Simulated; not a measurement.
# Counting the atoms in a cell of ZrO₂

ZrO₂, tetragonal, space group I4₁/amd (No. 141); a = 3.999 Å and c = 10.651 Å. The picture shows the structure after relaxing cell and atoms with PBEsol.

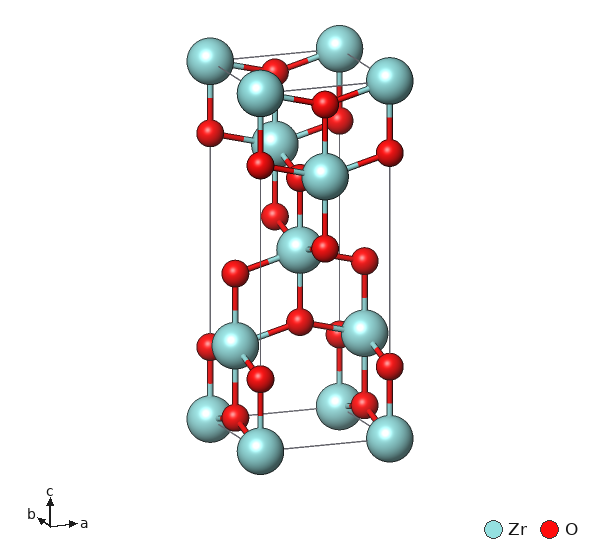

An atom on a face belongs half to this cell, one on an edge a quarter and one at a corner an eighth, since the neighbouring cells share it. That gives:

| element | place | drawn | share of each | atoms |
| --- | --- | --- | --- | --- |
| Zr | at a corner | 8 | 1/8 | 1 |
| Zr | on a face | 4 | 1/2 | 2 |
| Zr | inside | 1 | 1 | 1 |
| O | on an edge | 8 | 1/4 | 2 |
| O | on a face | 8 | 1/2 | 4 |
| O | inside | 2 | 1 | 2 |

So the cell holds 4 Zr and 8 O, which is four formula units of ZrO₂.

Its volume is 170.30 Å³ and the atoms in it weigh 492.89 u, so the density is 492.89 × 1.6605 / 170.30 = 4.81 g/cm³.

This is not the usual form of ZrO₂, which has the space group P2₁/c.

Cost of the run (cell relaxation, PBEsol, ZrO2, 6 atoms, k-mesh 8×8×8, cutoff 600 eV): 23 s of wall time on 4 threads of Intel Xeon Platinum 8259CL at 2.50GHz (Skylake/Cascade Lake), shared host.
